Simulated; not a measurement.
# Sr_i (6-fold void) in SrAl2S4 (Cccm), charge −1

Wanted: the geometry of Sr_i (6-fold void) at charge −1 in SrAl2S4 (Cccm), and the states that it brings. We take a cell of 56 host atoms with 1 Sr put in.

Program: an electronic-structure code. Level of theory: plane-wave PAW DFT, PBEsol; relaxation and single points of a defect supercell at fixed charge in a uniform background. Results are calculated unless marked as measured.

### Step 1. The structure

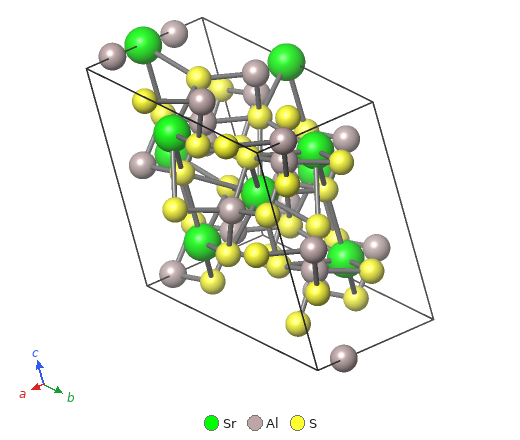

The cell as given, from a free direction (strontium green, aluminium light grey, sulfur yellow). Bonds to atoms that aren't drawn are left out. Some periodic images of atoms are drawn too.

The cell holds 57 atoms: 9 Sr, 16 Al and 32 S. Cell: a = 14.695 Å, b = 11.978 Å, c = 11.937 Å, α = 75.8°, β = 52.2°, γ = 52.0°. It derives from SrAl2S4 (space group Cccm). Nearest the centre at fractional (0.356, 0.370, 0.130): Sr57 at 0.00 Å, S49 at 2.93 Å, S33 at 2.94 Å, Sr5 at 2.97 Å, Sr8 at 2.97 Å, S37 at 3.02 Å, S54 at 3.07 Å, S51 at 3.18 Å. The cell carries charge −1.

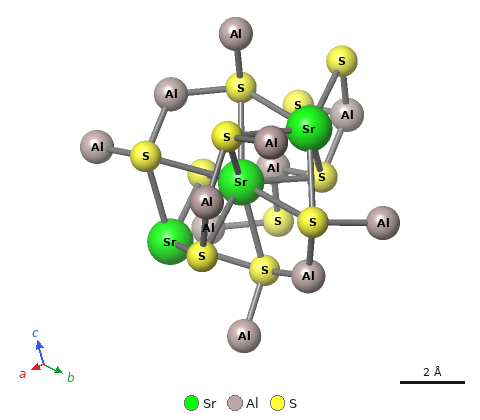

The atoms within 5 Å of the centre.

The host's dielectric constants go in as inputs: (5.15, 4.65, 4.64) for the electrons alone, (9.32, 8.46, 7.92) with the ions, from a response run on this crystal (DFPT, PBEsol) at that run's own cell.

The cell's shortest repeat is 11.8 Å.

Spin is on, and the cell's moment is fixed at 1 μB.

### Step 2. Relaxing the atoms, PBEsol

Each atom starts 0.05 Å or so off its site in a random direction. Forces are taken at one point at (¼, ¼, ¼). The cell holds 1 electron more than the neutral one, with a uniform background that keeps it neutral on the whole. The electron count is odd, so at least one spin is unpaired; this run locks the moment at 1 μB.

File qm1_M1.relax/input.yaml:

```yaml
crystal:
  lattice:
    - [0.0, 10.36681709, 10.41477452]
    - [5.91708563, 0.0, 10.41477452]
    - [5.91708563, 10.36681709, 0.0]
  atoms:
    - { symbol: Sr, position: [0.375, 0.875, 0.125] }
    - { symbol: Sr, position: [0.375, 0.875, 0.625] }
    - { symbol: Sr, position: [0.875, 0.375, 0.125] }
    - { symbol: Sr, position: [0.875, 0.375, 0.625] }
    - { symbol: Sr, position: [0.125, 0.625, 0.375] }
    - { symbol: Sr, position: [0.125, 0.625, 0.875] }
    - { symbol: Sr, position: [0.625, 0.125, 0.375] }
    - { symbol: Sr, position: [0.625, 0.125, 0.875] }
    - { symbol: Al, position: [0.11860939, 0.88139061, 0.11981368] }
    - { symbol: Al, position: [0.11860939, 0.88139061, 0.61981368] }
    - { symbol: Al, position: [0.61860939, 0.38139061, 0.11981368] }
    - { symbol: Al, position: [0.61860939, 0.38139061, 0.61981368] }
    - { symbol: Al, position: [0.38139061, 0.61860939, 0.38018632] }
    - { symbol: Al, position: [0.38139061, 0.61860939, 0.88018632] }
    - { symbol: Al, position: [0.88139061, 0.11860939, 0.38018632] }
    - { symbol: Al, position: [0.88139061, 0.11860939, 0.88018632] }
    - { symbol: Al, position: [0.36981368, 0.13018632, 0.36860939] }
    - { symbol: Al, position: [0.36981368, 0.13018632, 0.86860939] }
    - { symbol: Al, position: [0.86981368, 0.63018632, 0.36860939] }
    - { symbol: Al, position: [0.86981368, 0.63018632, 0.86860939] }
    - { symbol: Al, position: [0.13018632, 0.36981368, 0.13139061] }
    - { symbol: Al, position: [0.13018632, 0.36981368, 0.63139061] }
    - { symbol: Al, position: [0.63018632, 0.86981368, 0.13139061] }
    - { symbol: Al, position: [0.63018632, 0.86981368, 0.63139061] }
    - { symbol: S, position: [0.32363615, 0.67636385, 0.09106717] }
    - { symbol: S, position: [0.32363615, 0.67636385, 0.59106717] }
    - { symbol: S, position: [0.82363615, 0.17636385, 0.09106717] }
    - { symbol: S, position: [0.82363615, 0.17636385, 0.59106717] }
    - { symbol: S, position: [0.17636385, 0.82363615, 0.40893283] }
    - { symbol: S, position: [0.17636385, 0.82363615, 0.90893283] }
    - { symbol: S, position: [0.67636385, 0.32363615, 0.40893283] }
    - { symbol: S, position: [0.67636385, 0.32363615, 0.90893283] }
    - { symbol: S, position: [0.34106717, 0.15893283, 0.07363615] }
    - { symbol: S, position: [0.34106717, 0.15893283, 0.57363615] }
    - { symbol: S, position: [0.84106717, 0.65893283, 0.07363615] }
    - { symbol: S, position: [0.84106717, 0.65893283, 0.57363615] }
    - { symbol: S, position: [0.15893283, 0.34106717, 0.42636385] }
    - { symbol: S, position: [0.15893283, 0.34106717, 0.92636385] }
    - { symbol: S, position: [0.65893283, 0.84106717, 0.42636385] }
    - { symbol: S, position: [0.65893283, 0.84106717, 0.92636385] }
    - { symbol: S, position: [0.41743096, 0.91743096, 0.33256904] }
    - { symbol: S, position: [0.41743096, 0.91743096, 0.83256904] }
    - { symbol: S, position: [0.91743096, 0.41743096, 0.33256904] }
    - { symbol: S, position: [0.91743096, 0.41743096, 0.83256904] }
    - { symbol: S, position: [0.08256904, 0.08256904, 0.16743096] }
    - { symbol: S, position: [0.08256904, 0.08256904, 0.66743096] }
    - { symbol: S, position: [0.58256904, 0.58256904, 0.16743096] }
    - { symbol: S, position: [0.58256904, 0.58256904, 0.66743096] }
    - { symbol: S, position: [0.08256904, 0.58256904, 0.16743096] }
    - { symbol: S, position: [0.08256904, 0.58256904, 0.66743096] }
    - { symbol: S, position: [0.58256904, 0.08256904, 0.16743096] }
    - { symbol: S, position: [0.58256904, 0.08256904, 0.66743096] }
    - { symbol: S, position: [0.41743096, 0.41743096, 0.33256904] }
    - { symbol: S, position: [0.41743096, 0.41743096, 0.83256904] }
    - { symbol: S, position: [0.91743096, 0.91743096, 0.33256904] }
    - { symbol: S, position: [0.91743096, 0.91743096, 0.83256904] }
    - { symbol: Sr, position: [0.356364, 0.370336, 0.129664] }
  host:
    repeats: [1, 1, 1]
    atoms:
      - { symbol: Sr, position: [0.375, 0.875, 0.125] }
      - { symbol: Sr, position: [0.375, 0.875, 0.625] }
      # ... 54 more atoms of the perfect host
total_charge: -1
basis:
  ecutwfc: 420
  xc_grid: 2
hamiltonian:
  xc: pbesol
kpoints:
  mp_grid: { grid: [1, 1, 1], shift: [0.25, 0.25, 0.25] }
magnetization:
  spin_polarized: true
  initial_magnetization: 1
  spin_locking: { lock_magnetization: hard }
scf:
  occupations: { method: fixed }
  max_iter: 100
output:
  forces: true
  charged_corrections:
    epsilon: [5.15, 4.65, 4.64]
    static_epsilon: [9.32, 8.46, 7.92]
    defect_position: [0.356364, 0.370336, 0.129664]
relax:
  f_tol: 0.02
  max_steps: 80
  random_displacement: { amplitude: 0.05, seed: 2709 }
checkpoint:
  write: "../qm1_M1.relax.run"
  compress: false
  write_wavefunctions: true
  write_every: 100000
```

Command:

```bash
dft run input.yaml --threads 4 --pin off --max-ram 7536MiB --backend cpu --events-out ev --progress --plain --runs-dir out
```

Numbers of over 12 decimals in the logs are rounded to 6 here.

The log of the run:

```text
[... repeated set-up lines and file paths are left out, and long positions are rounded to six places ...]
Engine: dft, x86_64-unknown-linux-gnu
Pseudopotentials: kind: paw
Pseudopotential: Sr, paw, valence charge 10, recommended cutoff 420 eV (normal), Sr.paw
Pseudopotential: Al, paw, valence charge 3, recommended cutoff 420 eV (normal), Al.paw
Pseudopotential: S, paw, valence charge 6, recommended cutoff 420 eV (normal), S.paw
Functional definition: PBEsol
  exchange = pbesol_x
  correlation = pbesol_c
Crystal: 57 atoms, lattice volume = 1277.713 Å³
Basis set: ecut = 420 eV, 24919 PW (Γ), exchange–correlation on 200×162×160 points (8 copies of the dense FFT grid, shifted against one another)
Bands: 223, of which v1, the nominal top of the filled ones, is band 166 counted from 1 (165 counted from 0)
Symmetry: 1 space group operations
k-points: 1
Non-local potential: Sr, projectors of the file, l = 0: 3, l = 1: 2, l = 2: 2
Non-local potential: Al, projectors of the file, l = 0: 2, l = 1: 2, l = 2: 1
Non-local potential: S, projectors of the file, l = 0: 2, l = 1: 2, l = 2: 2
PAW form: soft (Blöchl's): semilocal exchange-correlation on the pseudo side does not see the compensation charge
PAW frozen core: Sr, regenerated for the run's functional, and the local potential with it (the file was generated under x = pbe(κ = 0.804, μ = 0.219515), c = pbe(β = 0.066725))
PAW frozen core: Al, regenerated for the run's functional, and the local potential with it (the file was generated under x = pbe(κ = 0.804, μ = 0.219515), c = pbe(β = 0.066725))
PAW frozen core: S, regenerated for the run's functional, and the local potential with it (the file was generated under x = pbe(κ = 0.804, μ = 0.219515), c = pbe(β = 0.066725))
PAW one-centre angular grid: Sr, 110 points (default); XC on 64 Gauss nodes
PAW one-centre angular grid: Al, 110 points (default); XC on 64 Gauss nodes
PAW one-centre angular grid: S, 110 points (default); XC on 64 Gauss nodes
Initial density: superposition of atomic densities (chi_scale 0.1, normalization cell, long waves kept (reshape's long-wave potential 0.23 eV rms))
Starting moments: Σ|m| = 1 μB on 57 of 57 sites
Initial wavefunctions: pseudopotential atomic-orbital guess
Functional: x = pbesol(κ = 0.804, μ = 0.123457), c = pbesol(β = 0.046)
SCF iter   1: F=—  HF=-68229.919328 eV  |F-HF|=—  |Δ(HF+E_count)|=         —  Δρ=2.17e-2 (↑2.17e-2 ↓2.03e-2)  dr2=7.75e1  dr2_m=6.45e-2  M=1.000 μB ∫|m|=1.010 μB  β_m=0.30  ethr=3.10e-3  ⟨swp⟩=9.0  Hψ=1976  notcnv=0  defer=108
preconditioner: auto → Resta (q_TF=auto, 2.178 Å⁻¹)  ε∞=4.1  [insulator: Δε(μ)=0.116 eV  Ē_g=9.502 eV  n_scr=196 (ndim 8)  ℏωp=16.7 eV  f_vac=0.000  ε∞_Penn≈4.1]
spin=Collinear: Resta preconditioning applied to the charge; magnetization (m = ρ↑ − ρ↓) channel mixes plain (no charge-response kernel on spin).
SCF iter   2: F=—  HF=-68217.414733 eV  |F-HF|=—  |Δ(HF+E_count)|=    1.25e1  Δρ=1.41e-2 (↑1.41e-2 ↓1.39e-2)  dr2=2.65e1  dr2_m=1.22e-2  M=1.000 μB ∫|m|=1.009 μB  β_m=0.52  ethr=3.10e-3  ⟨swp⟩=5.5  Hψ=847  notcnv=0  defer=111
SCF iter   3: F=—  HF=-68210.823414 eV  |F-HF|=—  |Δ(HF+E_count)|=    6.59e0  Δρ=5.34e-3 (↑5.34e-3 ↓5.21e-3)  dr2=4.61e0  dr2_m=1.36e-2  M=1.000 μB ∫|m|=1.039 μB  β_m=0.73  ethr=3.10e-3  ⟨swp⟩=5.0  Hψ=818  notcnv=0  defer=105
SCF iter   4: F=—  HF=-68210.786640 eV  |F-HF|=—  |Δ(HF+E_count)|=   3.68e-2  Δρ=3.98e-3 (↑3.79e-3 ↓3.98e-3)  dr2=4.42e0  dr2_m=5.62e-3  M=1.000 μB ∫|m|=1.046 μB  β_m=0.63  ethr=1.39e-3  ⟨swp⟩=5.0  Hψ=745  notcnv=0  defer=104
SCF iter   5: F=—  HF=-68210.383881 eV  |F-HF|=—  |Δ(HF+E_count)|=   4.03e-1  Δρ=2.56e-3 (↑2.26e-3 ↓2.56e-3)  dr2=1.60e0  dr2_m=2.28e-3  M=1.000 μB ∫|m|=1.061 μB  β_m=0.76  ethr=1.33e-3  ⟨swp⟩=3.0  Hψ=484  notcnv=0  defer=108
SCF iter   6: F=—  HF=-68210.210412 eV  |F-HF|=—  |Δ(HF+E_count)|=   1.73e-1  Δρ=8.92e-4 (↑8.06e-4 ↓8.92e-4)  dr2=2.00e-1  dr2_m=7.12e-4  M=1.000 μB ∫|m|=1.093 μB  β_m=0.82  ethr=4.84e-4  ⟨swp⟩=4.0  Hψ=366  notcnv=0  defer=111
SCF iter   7: F=—  HF=-68210.193931 eV  |F-HF|=—  |Δ(HF+E_count)|=   1.65e-2  Δρ=3.91e-4 (↑3.91e-4 ↓3.51e-4)  dr2=2.95e-2  dr2_m=2.84e-4  M=1.000 μB ∫|m|=1.106 μB  β_m=0.91  ethr=6.03e-5  ⟨swp⟩=3.0  Hψ=486  notcnv=0  defer=111
SCF iter   8: F=—  HF=-68210.194210 eV  |F-HF|=—  |Δ(HF+E_count)|=   2.79e-4  Δρ=1.34e-4 (↑1.34e-4 ↓1.32e-4)  dr2=3.08e-3  dr2_m=3.28e-5  M=1.000 μB ∫|m|=1.111 μB  β_m=0.96  ethr=8.92e-6  ⟨swp⟩=4.0  Hψ=563  notcnv=0  defer=111
SCF iter   9: F=—  HF=-68210.195687 eV  |F-HF|=—  |Δ(HF+E_count)|=   1.48e-3  Δρ=3.69e-5 (↑3.69e-5 ↓3.64e-5)  dr2=2.34e-4  dr2_m=2.43e-6  M=1.000 μB ∫|m|=1.113 μB  β_m=0.95  ethr=9.30e-7  ⟨swp⟩=3.0  Hψ=772  notcnv=0  defer=111
SCF iter  10: F=—  HF=-68210.195733 eV  |F-HF|=—  |Δ(HF+E_count)|=   4.60e-5  Δρ=1.35e-5 (↑1.35e-5 ↓1.21e-5)  dr2=2.11e-5  dr2_m=4.29e-7  M=1.000 μB ∫|m|=1.113 μB  β_m=0.97  ethr=7.08e-8  ⟨swp⟩=3.5  Hψ=665  notcnv=0  defer=111
SCF iter  11: F=—  HF=-68210.195744 eV  |F-HF|=—  |Δ(HF+E_count)|=   1.17e-5  Δρ=5.62e-6 (↑5.62e-6 ↓4.70e-6)  dr2=4.17e-6  dr2_m=5.75e-8  M=1.000 μB ∫|m|=1.113 μB  β_m=0.93  ethr=3.02e-9  ⟨swp⟩=7.0  Hψ=1438  notcnv=0
SCF iter  12: F=-68210.195745 eV  HF=-68210.195745 eV  |F-HF|=4.25e-8  |Δ(HF+E_count)|=   9.87e-7  Δρ=1.92e-6 (↑1.92e-6 ↓1.60e-6)  dr2=3.43e-7  dr2_m=8.56e-9  M=1.000 μB ∫|m|=1.113 μB  ethr=1.26e-9  ⟨swp⟩=5.0  Hψ=1102  notcnv=0
SCF 1 converged in 12 iterations: F = -68210.195745 eV  dr2 = 3.43e-7
  greatest PAW one-centre occupation: 0.986 electrons in one spin orbital (limit 2), on the Sr atom at site 56 (counted from 0), in its partial waves of l = 0
relax step   1: F+E_penalty+E_count = -68210.19574524 eV  Δ(F+E_penalty+E_count) = +0.000e0 eV  max|allowed force component| = 2.865e0 eV/Å  Δτ_max = 0.0000 Å  (12 SCF iters, dr2 threshold 1.00e-5 eV, accepted)
[... the SCF cycles and remarks between the steps are left out from here to the last step ...]
relax step   2: F+E_penalty+E_count = -68211.44723962 eV  Δ(F+E_penalty+E_count) = -1.251e0 eV  max|allowed force component| = 1.329e0 eV/Å  Δτ_max = 0.1999 Å  (7 SCF iters, dr2 threshold 1.00e-4 eV, accepted)
relax step   3: F+E_penalty+E_count = -68211.92048963 eV  Δ(F+E_penalty+E_count) = -4.733e-1 eV  max|allowed force component| = 1.008e0 eV/Å  Δτ_max = 0.1460 Å  (6 SCF iters, dr2 threshold 1.00e-4 eV, accepted)
relax step   4: F+E_penalty+E_count = -68212.31982305 eV  Δ(F+E_penalty+E_count) = -3.993e-1 eV  max|allowed force component| = 3.805e-1 eV/Å  Δτ_max = 0.1651 Å  (5 SCF iters, dr2 threshold 1.00e-4 eV, accepted)
[...]
SCF iter   2: F=—  HF=-68212.404699 eV  |F-HF|=—  |Δ(HF+E_count)|=   4.37e-3  Δρ=3.68e-4 (↑3.64e-4 ↓3.68e-4)  dr2=9.53e-3  dr2_m=4.76e-6  M=1.000 μB ∫|m|=1.119 μB  β_m=0.51  ethr=9.01e-6  ⟨swp⟩=2.0  Hψ=772  notcnv=0  defer=111
SCF iter   3: F=—  HF=-68212.402679 eV  |F-HF|=—  |Δ(HF+E_count)|=   2.02e-3  Δρ=1.12e-4 (↑1.11e-4 ↓1.12e-4)  dr2=6.38e-4  dr2_m=5.47e-7  M=1.000 μB ∫|m|=1.119 μB  β_m=0.65  ethr=2.88e-6  ⟨swp⟩=2.0  Hψ=666  notcnv=0  defer=111
SCF iter   4: F=—  HF=-68212.402597 eV  |F-HF|=—  |Δ(HF+E_count)|=   8.27e-5  Δρ=2.30e-5 (↑2.30e-5 ↓2.29e-5)  dr2=3.72e-5  dr2_m=6.25e-8  M=1.000 μB ∫|m|=1.119 μB  β_m=0.72  ethr=1.93e-7  ⟨swp⟩=3.0  Hψ=664  notcnv=0  defer=110
SCF iter   5: F=—  HF=-68212.403726 eV  |F-HF|=—  |Δ(HF+E_count)|=   1.13e-3  Δρ=6.62e-6 (↑6.51e-6 ↓6.62e-6)  dr2=4.19e-6  dr2_m=1.18e-8  M=1.000 μB ∫|m|=1.119 μB  β_m=0.78  ethr=1.12e-8  ⟨swp⟩=2.0  Hψ=654  notcnv=0  defer=97
SCF iter   6: F=—  HF=-68212.403728 eV  |F-HF|=—  |Δ(HF+E_count)|=   2.20e-6  Δρ=2.65e-6 (↑2.60e-6 ↓2.65e-6)  dr2=7.54e-7  dr2_m=4.94e-9  M=1.000 μB ∫|m|=1.118 μB  β_m=0.89  ethr=1.27e-9  ⟨swp⟩=2.5  Hψ=655  notcnv=0  defer=97
iter 7 did not close the SCF: its close was put off for a magnetic moment that had not settled (scf_convergence_deferred on its scf_iter line)
SCF iter   7: F=-68212.403729 eV  HF=-68212.403729 eV  |F-HF|=1.08e-7  |Δ(HF+E_count)|=   9.03e-7  Δρ=8.82e-7 (↑8.47e-7 ↓8.82e-7)  dr2=8.99e-8  dr2_m=1.84e-9  M=1.000 μB ∫|m|=1.118 μB  β_m=0.94  ethr=3.02e-11  ⟨swp⟩=3.5  Hψ=1763  notcnv=0
iter 8 did not close the SCF: its close was put off for a magnetic moment that had not settled (scf_convergence_deferred on its scf_iter line)
SCF iter   8: F=-68212.403729 eV  HF=-68212.403729 eV  |F-HF|=1.86e-8  |Δ(HF+E_count)|=   1.46e-7  Δρ=4.22e-7 (↑4.16e-7 ↓4.22e-7)  dr2=1.80e-8  dr2_m=8.36e-10  M=1.000 μB ∫|m|=1.118 μB  β_m=0.97  ethr=2.72e-11  ⟨swp⟩=3.0  Hψ=1427  notcnv=0
iter 9 did not close the SCF: its close was put off for a magnetic moment that had not settled (scf_convergence_deferred on its scf_iter line)
SCF iter   9: F=-68212.403729 eV  HF=-68212.403729 eV  |F-HF|=2.49e-9  |Δ(HF+E_count)|=   3.47e-8  Δρ=2.16e-7 (↑2.16e-7 ↓1.92e-7)  dr2=1.97e-9  dr2_m=3.37e-10  M=1.000 μB ∫|m|=1.118 μB  β_m=0.99  ethr=5.45e-12  ⟨swp⟩=1.0  Hψ=1118  notcnv=0
SCF iter  10: F=-68212.403729 eV  HF=-68212.403729 eV  |F-HF|=6.98e-10  |Δ(HF+E_count)|=   6.01e-9  Δρ=1.24e-7 (↑1.20e-7 ↓1.24e-7)  dr2=3.40e-10  dr2_m=1.50e-10  M=1.000 μB ∫|m|=1.118 μB  ethr=1.00e-12  ⟨swp⟩=1.0  Hψ=1123  notcnv=0
SCF 7 converged in 10 iterations: F = -68212.403729 eV  dr2 = 3.40e-10
relax step   7: F+E_penalty+E_count = -68212.40372912 eV  Δ(F+E_penalty+E_count) = -7.595e-3 eV  max|allowed force component| = 1.440e-2 eV/Å  Δτ_max = 0.0234 Å  (10 SCF iters, accepted)
NSCF: frozen V_eff on 1 k-points
the band table was solved once a step of the walk had ended and its energy, with any forces and stress, was formed, with the checks that follow a solve (2457 applications of the Hamiltonian). They found nothing against the state; [...]
SCF converged after 10 iterations
Stability checked in part: among states of this total moment the steps that led to this state did not find it unstable. No probe was made; neither looks for a lower state of another moment (fixed_total_moment; see scf.lower_state_search)
Magnetization: 1.0000 μB (166.0000 up, 165.0000 down)
Absolute magnetization: 1.1185 μB (∫|ρ↑−ρ↓|, with the PAW one-centre terms)
Spin contamination: 0.0024 ħ² per cell (⟨S²⟩ above its minimum at these occupations)
Per-site moments (μB) at R_I (Å): [(0.031719, 1.254998), (0.00384932, 1.268128), (0.00532605, 1.263037), [... 54 left out ...]
Free energy (F): -68212.403729 eV
Harris-Foulkes:  -68212.403729 eV  (|F-HF|=6.98e-10)
Internal energy: -68212.403729 eV  (E = F + TS)
E sigma→0 (E₀):  -68212.403729 eV
Fermi energy:    8.541333 (↑ 8.541333, ↓ 8.324254) eV
--- Per-component energies (eV) ---
  E_band       = -987.914855
  E_kinetic    = 6049.287770
  E_local      = -10695.937273  (includes V_loc(G=0)·N_el)
  E_nonlocal   = 2906.860302
  E_hartree    = 3052.895834
  E_xc         = -5284.677309
  E_vxc        = -4759.963437  (∫ρ·V_xc dr)
  E_paw        = -49772.507515  (= ΣΔE_a)
  E_vpaw       = -593.953945  (= ΣTr[D̂ρ^β])
  E_aug_tail   = -0.000001  (compensation charges beyond the density's cutoff)
  E_ewald      = -14471.823266
  E_core_change = 3.497729  (= ΣΔE_core)
  E_smearing   = -0.000000  (= −TS)
  E_closure    = 0.000000  (closes the sum)
  E_deformation_potential = -12.709573  (in the stress; not in F)
  Σ components = -68212.403729   (vs F -68212.403729, Δ=0.00e0)
--- Forces (eV/Å), atoms counted from 1 ---
  atom   1  Sr     0.00392782    -0.00393668     0.00095016
  atom   2  Sr     0.00006275     0.00113354    -0.00054584
  [... 2 atoms left out ...]
  atom   5  Sr     0.01288851     0.00118061     0.00394793
  [... 2 atoms left out ...]
  atom   8  Sr    -0.01439932    -0.00341215    -0.00105115
  [... 12 atoms left out ...]
  atom  21  Al     0.00236533    -0.00167062    -0.00323982
  [... 11 atoms left out ...]
  atom  33  S      0.00272327    -0.00299648    -0.00397608
  [... 3 atoms left out ...]
  atom  37  S     -0.00492353     0.00357470    -0.00489212
  [... 11 atoms left out ...]
  atom  49  S     -0.00270604    -0.00606157    -0.00299290
  [... 1 atom left out ...]
  atom  51  S      0.00438851     0.00417841    -0.00385558
  [... 1 atom left out ...]
  atom  53  S     -0.00404389     0.00076649     0.00446304
  atom  54  S      0.00190241    -0.00125653     0.00215908
  [... 2 atoms left out ...]
  atom  57  Sr     0.00034212    -0.00295231    -0.00252075
  max |Σ_I F_I| component: 3.94e-6 eV/Å
--- Charged-cell corrections in eV (Makov–Payne, q = -1.000 e, ε = [9.320, 8.460, 7.920]) ---
  F (periodic)     = -68212.403729  (uncorrected; the corrections below are reported, never added to it)
  E_corr1          = +0.223219  (monopole, q²α_M/2ε̄L, of the cell on which ε is isotropic)
  F Makov-Payne    = -68212.180510  (F + E_corr1; no measured alignment; for a localised charge, not one spread in a band: unchecked)
  no potential alignment in this run, which stands beside a crystal: run the host's input off dft write-host-input, and read the two finished runs by dft place-levels (neither reads a slab, a wire or a sheet, whose cell leaves a vacuum)
--- Band table (eV) ---
  k-point 0 ↑: bands = ["-28.7909", "-28.7880", "-28.6611", "-28.6571", [... 215 left out ...] "10.9705", "11.0114", "11.0297", "11.0608"]
  k-point 0 ↓: bands = ["-28.7887", "-28.7848", "-28.6476", "-28.6375", [... 215 left out ...] "10.9997", "11.0376", "11.0649", "11.0871"]
--- Relaxed structure (7 steps of the walk, 6 accepted, 0 SCFs on fresh bases) ---
  F+E_penalty+E_count = -68212.40372912 eV   max|allowed force component| = 1.440e-2 eV/Å
  atoms:
    - { symbol: Sr, position: [0.370260, 0.879610, 0.123478] }
    - { symbol: Sr, position: [0.376559, 0.872629, 0.623250] }
    [... 2 atoms left out ...]
    - { symbol: Sr, position: [0.071376, 0.676042, 0.427829] }
    [... 2 atoms left out ...]
    - { symbol: Sr, position: [0.679038, 0.072692, 0.822791] }
    [... 12 atoms left out ...]
    - { symbol: Al, position: [0.126127, 0.368737, 0.131888] }
    [... 11 atoms left out ...]
    - { symbol: S, position: [0.344739, 0.164174, 0.067736] }
    [... 3 atoms left out ...]
    - { symbol: S, position: [0.162064, 0.348268, 0.425230] }
    [... 11 atoms left out ...]
    - { symbol: S, position: [0.081306, 0.579408, 0.173988] }
    [... 1 atom left out ...]
    - { symbol: S, position: [0.579562, 0.082760, 0.164912] }
    [... 1 atom left out ...]
    - { symbol: S, position: [0.416574, 0.421786, 0.327411] }
    - { symbol: S, position: [0.423486, 0.416653, 0.833827] }
    [... 2 atoms left out ...]
    - { symbol: Sr, position: [0.375224, 0.376017, 0.123763] }
```

Elapsed: 2 min, on 4 threads of Intel Xeon 6975P-C (Granite Rapids), shared host; peak memory 3.2 GiB.

(Part 1 of 2 ends here.)

[Logs are printed without paths, hosts, clocks, repeated set-up lines and the standing remarks that a program may print on its own settings, such as how far it seeks lower states.]

[Hosts, paths, dates, database ids (printed as entryN), source tags and the programs' standing remarks are cut or masked in the printed files.]

[A defect's name tells the site on which it was built; relaxed atoms can leave that site.]

[For some hosts the program warned that the k-mesh of the response run may be too coarse for force constants and the static dielectric constant; such warnings are not shown here.]
